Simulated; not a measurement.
# Electronic density of states of SrHI bilayer

SrHI bilayer; a = 4.371 Å in the plane. Calculated with the PBEsol functional (a plane-wave cutoff of 420 eV and 6 × 6 × 1 k-points). The curves are smoothed (Gaussian, σ = 0.13 eV). Zero is the top of the valence band. Much of the empty weight without a curve is what the projection leaves unassigned; part of that should be Sr 4d, which it lacks.

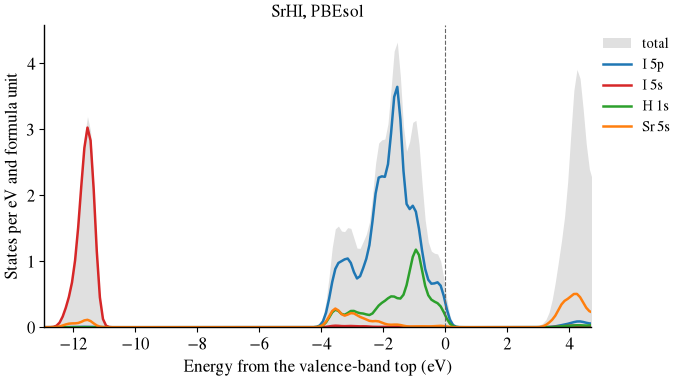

The uppermost 1 eV of the filled states is a mix of I 5p (56 %) and H 1s (38 %). The gap is 3.2 eV wide. The tallest filled peak in the plot stands near −1.5 eV and is mostly I 5p (83 %) with H 1s (11 %). The filled states in the plot form two groups, 7.2 eV from each other: 8 electrons per formula unit between −3.9 and 0.0 eV (I 5p leads) and 2 electrons per formula unit between −12.3 and −11.1 eV (I 5s leads).

PBEsol as a rule gives too small a gap. Spin–orbit coupling is left out; with I it would split and shift some states.

Run time: 26 s on 4 threads of Arm Neoverse V2, shared host (SCF, states at listed k-points, fields at the nuclei and DOS, PBEsol, SrHI, 12 atoms, k-mesh 6×6×1, cutoff 420 eV).
